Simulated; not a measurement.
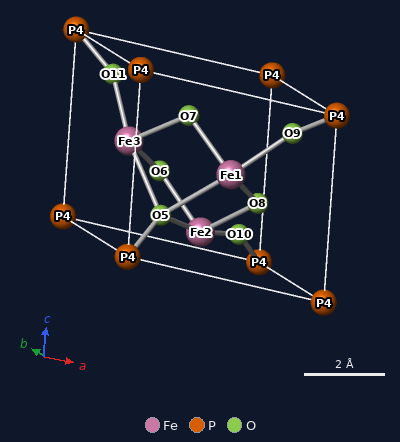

**Figure 1.** The starting structure (ball-and-stick view of the cell of the calculation, seen slightly off an axis; atoms are numbered from 1 in the order of the input). Near neighbours in the crystal (not all of them lie inside the picture): Fe has 5 O at 1.89 to 2.19 Å; P has 4 O at 1.50 to 1.57 Å; O has 3 Fe at 2.19 Å and 1 P at 1.57 Å; O has 3 Fe at 1.89 to 1.92 Å; O has 1 Fe at 1.92 Å and 1 P at 1.50 Å.

**Fe3PO7: geometry relaxation (part 1 of 3)**

Fe3PO7 (11 atoms in the cell), computed with DFT PBE+U, scalar-relativistic, plane waves, PAW, Ueff = 4 eV on Fe d, spin-polarised.

The structure derives from an entry of the Crystallography Open Database. Figures and captions count atoms from 1; the log counts them from 0 in places.

## Input
```yaml
crystal:
  lattice:
    - [4.003, 2.3111331276, 2.2876666667]
    - [-4.003, 2.3111331276, 2.2876666667]
    - [0.0, -4.6222662551, 2.2876666667]
  atoms:
    - { symbol: Fe, position: [0.5395, 0.1485, 0.5395], spin: 4.23 }
    - { symbol: Fe, position: [0.5395, 0.5395, 0.1485], spin: 4.23 }
    - { symbol: Fe, position: [0.1485, 0.5395, 0.5395], spin: 4.23 }
    - { symbol: P, position: [0.0, 0.0, 0.0] }
    - { symbol: O, position: [0.2289, 0.2289, 0.2289] }
    - { symbol: O, position: [0.3895, 0.7668, 0.3895] }
    - { symbol: O, position: [0.3895, 0.3895, 0.7668] }
    - { symbol: O, position: [0.7668, 0.3895, 0.3895] }
    - { symbol: O, position: [0.833, 0.144, 0.833] }
    - { symbol: O, position: [0.833, 0.833, 0.144] }
    - { symbol: O, position: [0.144, 0.833, 0.833] }
basis:
  ecutwfc: 420
  ecutrho_ratio: 4
kpoints:
  mp_grid: { grid: [4, 4, 4] }
hamiltonian:
  xc: pbe
  hubbard: { sites: [{ species: Fe, l: d, u_eff: 4.0 }] }
  pseudopotentials: { kind: paw, frozen_core: stored }
scf:
  occupations: { method: gaussian, width: 0.05 }
  lower_state_search: "off"
output:
  forces: true
  stress: true
  eigenvalues: true
  populations: true
magnetization:
  spin_polarized: true
relax:
  f_tol: 0.04
  max_steps: 40
  cell: { stress_tol: 0.4, fix: [volume] }
checkpoint:
  read: start.run
  write: ck
  compress: false
  write_wavefunctions: false
  write_every: 100000
```

Run on 8 threads of Intel Xeon (Granite Rapids), 32 GiB of memory available, shared host.

Launch command:
```bash
dft run input.yaml --threads 8 --pin off --max-ram 22528MiB --backend cpu --events-out ev --progress --plain --runs-dir out
```

## The program's output
```
Warning: checkpoint.read: spin seed differs: saved d55b394ba6f0…, current c1f62fcbf5de…; the loaded state replaces the seed-built initial guess (but the starting_ns of a DFT+U solve that opens without the state's occupation matrices), so the run may converge into the producing seed's basin, or, where the symmetry group that follows from this deck's starting moments and starting_ns does not hold the saved magnetisation, lose that magnetisation at its first build. Where atoms have moved since the state was saved, this difference can also decide whether moments are moved with them. A self-consistent run of this deck without the state starts from its starting moments and, under a DFT+U term, its starting_ns
Fe: projections on atomic orbitals take those of the free atom [Ne] 3s2 3p6 3d6 4s2, of charge +0.00 (hamiltonian.pseudopotentials.projection_atoms); the dataset's partial waves leave at most 1.1e-6 of an orbital's norm unspanned inside its sphere
P: projections on atomic orbitals take those of the free atom [Ne] 3s2 3p3, of charge +0.00 (hamiltonian.pseudopotentials.projection_atoms); the dataset's partial waves leave at most 1.0e-7 of an orbital's norm unspanned inside its sphere
O: projections on atomic orbitals take those of the free atom [He] 2s2 2p4, of charge +0.00 (hamiltonian.pseudopotentials.projection_atoms); the dataset's partial waves leave at most 1.9e-8 of an orbital's norm unspanned inside its sphere
Engine: dft, x86_64-unknown-linux-gnu
Pseudopotentials: kind: paw
Pseudopotential: Fe, paw, valence charge 16, recommended cutoff 420 eV (normal), Fe.paw
Pseudopotential: P, paw, valence charge 5, recommended cutoff 420 eV (normal), P.paw
Pseudopotential: O, paw, valence charge 6, recommended cutoff 420 eV (normal), O.paw
Functional definition: PBE
  parameter kappa = 0.804
  parameter beta = 0.06672455060314922
  exchange = pbe_x(kappa = kappa, mu = beta*pi^2/3)
  correlation = pbe_c(beta = beta)
Crystal: 11 atoms, lattice volume = 126.986 Å³
Basis set: ecut = 420 eV, 2497 PW (Γ), exchange–correlation on 72×72×72 points (8 copies of the dense FFT grid, shifted against one another)
Bands: 65, of which v1, the nominal top of the filled ones, is band 48 counted from 1 (47 counted from 0)
Symmetry: 6 space group operations
Space group: R3m (ITA 160), of the structure as read, at distance tolerance 5.0e-5 Å
Magnetic group: BNS 160.65 (UNI 1295), of the structure as read, at distance tolerance 5.0e-5 Å
k-points: 13 of 64 (time reversal used)
Non-local potential: Fe, projectors of the file, l = 0: 3, l = 1: 2, l = 2: 3, l = 3: 1
Non-local potential: P, projectors of the file, l = 0: 2, l = 1: 2, l = 2: 2
Non-local potential: O, projectors of the file, l = 0: 2, l = 1: 2, l = 2: 1
PAW form: soft (Blöchl's): semilocal exchange-correlation on the pseudo side does not see the compensation charge
PAW one-centre angular grid: Fe, 590 points (default); XC on 64 Gauss nodes
PAW one-centre angular grid: P, 110 points (default); XC on 64 Gauss nodes
PAW one-centre angular grid: O, 110 points (default); XC on 64 Gauss nodes
Initial density: read from a saved state, or passed on in memory by an earlier SCF of this step, an earlier step, the calling program or the single point that the run made first
Starting moments: Σ|m| = 12.69 μB on 3 of 11 sites; this step starts from the density that it was given
Initial wavefunctions: pseudopotential atomic-orbital guess
Functional: x = pbe(κ = 0.804, μ = 0.2195149727645171), c = pbe(β = 0.06672455060314922)
iter 1 solved again at ethr=8.64e-7 eV; its pass at ethr=3.10e-3 eV (dr2=8.21e-4 eV) is discarded
SCF iter   1: F=—  HF=-18163.333585 eV  |F-HF|=—  |Δ(HF+E_count)|=         —  Δρ=1.01e-5 (↑5.04e-6 ↓1.01e-5)  dr2=1.25e-7  dr2_m=3.65e-8  M=15.000 μB ∫|m|=15.008 μB  β_m=0.30  ethr=8.64e-7  ⟨swp⟩=3.8  Hψ=12248  notcnv=0
eigensolver tolerance schedule: the retry pair's looser diagonalisation over-reported the residual by 6572.03 of it (diagonalisation noise at an unbounded share of the residual, at the tolerance the schedule requests for it); recorded, not acted on — ethr = c·dr2/N_el stays at c = 1.0e-1
preconditioner: auto → Resta (q_TF=auto, 2.599 Å⁻¹)  ε∞=5.1  [insulator: Δε(μ)=1.623 eV  Ē_g=13.649 eV  σ=0.050 eV  W_gap=1.00  n_scr=42 (ndim 8)  ℏωp=27.8 eV  f_vac=0.103  D(μ)=0.00/eV (n_scr^D=0)  ε∞_Penn≈5.1]
spin=Collinear: Resta preconditioning applied to the charge; magnetization (m = ρ↑ − ρ↓) channel mixes plain (no charge-response kernel on spin).
SCF iter   2: F=—  HF=-18163.333589 eV  |F-HF|=—  |Δ(HF+E_count)|=   3.18e-6  Δρ=6.26e-6 (↑3.84e-6 ↓6.26e-6)  dr2=2.40e-8  dr2_m=1.79e-8  M=15.000 μB ∫|m|=15.008 μB  β_m=0.40  ethr=1.05e-10  ⟨swp⟩=6.4  Hψ=7855  notcnv=0
SCF iter   3: F=-18163.333589 eV  HF=-18163.333589 eV  |F-HF|=1.49e-8  |Δ(HF+E_count)|=   2.61e-8  Δρ=4.18e-6 (↑2.67e-6 ↓4.18e-6)  dr2=1.21e-8  dr2_m=8.57e-9  M=15.000 μB ∫|m|=15.008 μB  ethr=2.52e-11  ⟨swp⟩=1.7  Hψ=4324  notcnv=0
SCF 1 converged in 3 iterations: F = -18163.333589 eV  dr2 = 1.21e-8
  greatest PAW one-centre occupation: 1.002 electrons in one spin orbital (limit 2), on the Fe atom at site 1 (counted from 0), in its partial waves of l = 1
relax step   1: F+E_penalty+E_count = -18163.33358869 eV  Δ(F+E_penalty+E_count) = +0.000e0 eV  max|allowed force component| = 1.464e0 eV/Å  Δτ_max = 0.0000 Å  P = +11.310 GPa  Ω = 126.986 Å³  fix = [volume]  reactions: volume +11.310 GPa  (3 SCF iters, dr2 threshold 1.00e-7 eV, accepted)
Basis set: ecut = 420 eV, 2473 PW (Γ), exchange–correlation on 72×72×72 points (8 copies of the dense FFT grid, shifted against one another)
Initial density: handed on by an earlier stage of this run
Initial wavefunctions: those handed on with the density
iter 1 solved again at ethr=9.85e-6 eV; its pass at ethr=3.10e-3 eV (dr2=9.35e-3 eV) is discarded
SCF iter   1: F=—  HF=-18163.389000 eV  |F-HF|=—  |Δ(HF+E_count)|=         —  Δρ=1.81e-3 (↑1.81e-3 ↓1.80e-3)  dr2=9.71e-3  dr2_m=1.22e-3  M=15.000 μB ∫|m|=15.008 μB  β_m=0.30  ethr=9.85e-6  ⟨swp⟩=3.4  Hψ=7381  notcnv=0
preconditioner: auto → Resta (q_TF=auto, 2.599 Å⁻¹)  ε∞=5.2  [insulator: Δε(μ)=1.600 eV  Ē_g=13.599 eV  σ=0.050 eV  W_gap=1.00  n_scr=42 (ndim 8)  ℏωp=27.8 eV  f_vac=0.105  D(μ)=0.00/eV (n_scr^D=0)  ε∞_Penn≈5.2]
spin=Collinear: Resta preconditioning applied to the charge; magnetization (m = ρ↑ − ρ↓) channel mixes plain (no charge-response kernel on spin).
SCF iter   2: F=—  HF=-18163.387773 eV  |F-HF|=—  |Δ(HF+E_count)|=   1.23e-3  Δρ=1.23e-3 (↑1.23e-3 ↓1.07e-3)  dr2=3.46e-3  dr2_m=6.06e-4  M=15.000 μB ∫|m|=15.008 μB  β_m=0.49  ethr=9.85e-6  ⟨swp⟩=1.2  Hψ=1742  notcnv=0
SCF iter   3: F=—  HF=-18163.387385 eV  |F-HF|=—  |Δ(HF+E_count)|=   3.89e-4  Δρ=4.26e-4 (↑3.98e-4 ↓4.26e-4)  dr2=3.72e-4  dr2_m=8.58e-5  M=15.000 μB ∫|m|=15.008 μB  β_m=0.52  ethr=3.64e-6  ⟨swp⟩=2.2  Hψ=2467  notcnv=0
SCF iter   4: F=—  HF=-18163.387390 eV  |F-HF|=—  |Δ(HF+E_count)|=   5.16e-6  Δρ=1.88e-4 (↑1.13e-4 ↓1.88e-4)  dr2=7.13e-5  dr2_m=1.16e-5  M=15.000 μB ∫|m|=15.008 μB  β_m=0.53  ethr=3.92e-7  ⟨swp⟩=2.0  Hψ=2417  notcnv=0
SCF iter   5: F=—  HF=-18163.387390 eV  |F-HF|=—  |Δ(HF+E_count)|=   2.51e-7  Δρ=5.96e-5 (↑4.04e-5 ↓5.96e-5)  dr2=1.09e-5  dr2_m=1.01e-6  M=15.000 μB ∫|m|=15.008 μB  β_m=0.67  ethr=7.50e-8  ⟨swp⟩=2.3  Hψ=2368  notcnv=0
SCF iter   6: F=-18163.387391 eV  HF=-18163.387391 eV  |F-HF|=3.67e-7  |Δ(HF+E_count)|=   1.37e-6  Δρ=1.57e-5 (↑1.46e-5 ↓1.57e-5)  dr2=8.76e-7  dr2_m=4.63e-8  M=15.000 μB ∫|m|=15.008 μB  ethr=1.16e-9  ⟨swp⟩=6.3  Hψ=8047  notcnv=0
SCF 2 converged in 6 iterations: F = -18163.387391 eV  dr2 = 8.76e-7
  greatest PAW one-centre occupation: 1.002 electrons in one spin orbital (limit 2), on the Fe atom at site 2 (counted from 0), in its partial waves of l = 1
relax step   2: F+E_penalty+E_count = -18163.38739135 eV  Δ(F+E_penalty+E_count) = -5.380e-2 eV  max|allowed force component| = 8.269e-1 eV/Å  Δτ_max = 0.0198 Å  P = +10.003 GPa  Ω = 126.986 Å³  energy of the carried Pulay correction = -4.515e-16 eV  fix = [volume]  reactions: volume +10.003 GPa  (6 SCF iters, dr2 threshold 1.10e-6 eV, accepted)
iter 1 solved again at ethr=1.44e-5 eV; its pass at ethr=3.10e-3 eV (dr2=1.37e-2 eV) is discarded
SCF iter   1: F=—  HF=-18163.415637 eV  |F-HF|=—  |Δ(HF+E_count)|=         —  Δρ=2.46e-3 (↑2.33e-3 ↓2.46e-3)  dr2=1.43e-2  dr2_m=2.27e-3  M=15.000 μB ∫|m|=15.008 μB  β_m=0.30  ethr=1.44e-5  ⟨swp⟩=3.5  Hψ=7114  notcnv=0
preconditioner: auto → Resta (q_TF=auto, 2.599 Å⁻¹)  ε∞=5.2  [insulator: Δε(μ)=1.602 eV  Ē_g=13.540 eV  σ=0.050 eV  W_gap=1.00  n_scr=42 (ndim 8)  ℏωp=27.8 eV  f_vac=0.104  D(μ)=0.00/eV (n_scr^D=0)  ε∞_Penn≈5.2]
spin=Collinear: Resta preconditioning applied to the charge; magnetization (m = ρ↑ − ρ↓) channel mixes plain (no charge-response kernel on spin).
SCF iter   2: F=—  HF=-18163.414094 eV  |F-HF|=—  |Δ(HF+E_count)|=   1.54e-3  Δρ=1.56e-3 (↑1.56e-3 ↓1.50e-3)  dr2=4.83e-3  dr2_m=1.13e-3  M=15.000 μB ∫|m|=15.008 μB  β_m=0.48  ethr=1.44e-5  ⟨swp⟩=1.3  Hψ=1698  notcnv=0
SCF iter   3: F=—  HF=-18163.413791 eV  |F-HF|=—  |Δ(HF+E_count)|=   3.02e-4  Δρ=6.20e-4 (↑5.59e-4 ↓6.20e-4)  dr2=7.55e-4  dr2_m=1.58e-4  M=15.000 μB ∫|m|=15.008 μB  β_m=0.50  ethr=5.09e-6  ⟨swp⟩=2.3  Hψ=2533  notcnv=0
SCF iter   4: F=—  HF=-18163.413803 eV  |F-HF|=—  |Δ(HF+E_count)|=   1.20e-5  Δρ=2.39e-4 (↑1.33e-4 ↓2.39e-4)  dr2=1.06e-4  dr2_m=1.84e-5  M=15.000 μB ∫|m|=15.008 μB  β_m=0.52  ethr=7.95e-7  ⟨swp⟩=2.1  Hψ=2435  notcnv=0
SCF iter   5: F=—  HF=-18163.413805 eV  |F-HF|=—  |Δ(HF+E_count)|=   2.21e-6  Δρ=8.46e-5 (↑5.03e-5 ↓8.46e-5)  dr2=1.89e-5  dr2_m=2.04e-6  M=15.000 μB ∫|m|=15.008 μB  β_m=0.67  ethr=1.11e-7  ⟨swp⟩=2.6  Hψ=2504  notcnv=0
SCF iter   6: F=—  HF=-18163.413808 eV  |F-HF|=—  |Δ(HF+E_count)|=   2.28e-6  Δρ=2.18e-5 (↑1.78e-5 ↓2.18e-5)  dr2=1.55e-6  dr2_m=8.01e-8  M=15.000 μB ∫|m|=15.008 μB  β_m=0.78  ethr=1.99e-8  ⟨swp⟩=2.3  Hψ=2579  notcnv=0
SCF iter   7: F=-18163.413808 eV  HF=-18163.413808 eV  |F-HF|=2.83e-8  |Δ(HF+E_count)|=   7.11e-7  Δρ=1.26e-5 (↑7.18e-6 ↓1.26e-5)  dr2=4.16e-7  dr2_m=3.29e-8  M=15.000 μB ∫|m|=15.008 μB  ethr=1.16e-9  ⟨swp⟩=7.5  Hψ=7127  notcnv=0
SCF 3 converged in 7 iterations: F = -18163.413808 eV  dr2 = 4.16e-7
relax step   3: F+E_penalty+E_count = -18163.41380833 eV  Δ(F+E_penalty+E_count) = -2.642e-2 eV  max|allowed force component| = 9.207e-2 eV/Å  Δτ_max = 0.0228 Å  P = +8.483 GPa  Ω = 126.986 Å³  energy of the carried Pulay correction = +1.806e-16 eV  fix = [volume]  reactions: volume +8.483 GPa  (7 SCF iters, dr2 threshold 1.10e-6 eV, accepted)
iter 1 solved again at ethr=5.11e-7 eV; its pass at ethr=3.10e-3 eV (dr2=4.85e-4 eV) is discarded
SCF iter   1: F=—  HF=-18163.415153 eV  |F-HF|=—  |Δ(HF+E_count)|=         —  Δρ=4.69e-4 (↑4.69e-4 ↓4.55e-4)  dr2=4.38e-4  dr2_m=7.54e-5  M=15.000 μB ∫|m|=15.008 μB  β_m=0.30  ethr=5.11e-7  ⟨swp⟩=2.8  Hψ=7037  notcnv=0
preconditioner: auto → Resta (q_TF=auto, 2.599 Å⁻¹)  ε∞=5.2  [insulator: Δε(μ)=1.632 eV  Ē_g=13.540 eV  σ=0.050 eV  W_gap=1.00  n_scr=42 (ndim 8)  ℏωp=27.8 eV  f_vac=0.102  D(μ)=0.00/eV (n_scr^D=0)  ε∞_Penn≈5.2]
spin=Collinear: Resta preconditioning applied to the charge; magnetization (m = ρ↑ − ρ↓) channel mixes plain (no charge-response kernel on spin).
SCF iter   2: F=—  HF=-18163.415123 eV  |F-HF|=—  |Δ(HF+E_count)|=   3.08e-5  Δρ=3.22e-4 (↑3.22e-4 ↓2.97e-4)  dr2=1.72e-4  dr2_m=3.85e-5  M=15.000 μB ∫|m|=15.008 μB  β_m=0.53  ethr=4.61e-7  ⟨swp⟩=1.7  Hψ=1845  notcnv=0
SCF iter   3: F=—  HF=-18163.415126 eV  |F-HF|=—  |Δ(HF+E_count)|=   3.02e-6  Δρ=1.01e-4 (↑8.86e-5 ↓1.01e-4)  dr2=2.26e-5  dr2_m=3.00e-6  M=15.000 μB ∫|m|=15.008 μB  β_m=0.54  ethr=1.81e-7  ⟨swp⟩=2.0  Hψ=2501  notcnv=0
SCF iter   4: F=—  HF=-18163.415126 eV  |F-HF|=—  |Δ(HF+E_count)|=   6.55e-7  Δρ=4.15e-5 (↑2.07e-5 ↓4.15e-5)  dr2=3.57e-6  dr2_m=2.81e-7  M=15.000 μB ∫|m|=15.008 μB  β_m=0.53  ethr=2.37e-8  ⟨swp⟩=2.0  Hψ=2632  notcnv=0
SCF iter   5: F=—  HF=-18163.415126 eV  |F-HF|=—  |Δ(HF+E_count)|=   1.53e-8  Δρ=1.61e-5 (↑1.18e-5 ↓1.61e-5)  dr2=5.97e-7  dr2_m=4.08e-8  M=15.000 μB ∫|m|=15.008 μB  β_m=0.69  ethr=3.76e-9  ⟨swp⟩=2.2  Hψ=2407  notcnv=0
SCF iter   6: F=-18163.415127 eV  HF=-18163.415127 eV  |F-HF|=2.48e-8  |Δ(HF+E_count)|=   2.70e-7  Δρ=3.59e-6 (↑3.16e-6 ↓3.59e-6)  dr2=4.34e-8  dr2_m=1.94e-9  M=15.000 μB ∫|m|=15.008 μB  ethr=5.58e-10  ⟨swp⟩=6.8  Hψ=6598  notcnv=0
SCF 4 converged in 6 iterations: F = -18163.415127 eV  dr2 = 4.34e-8
```

Time and hardware: the PBE+U fixed-volume relaxation behind this (11 atoms in its input) took 13 s of wall time on 8 threads of Intel Xeon 6975P-C (Granite Rapids). The machine was shared, so the time is rough. The program was a development build.
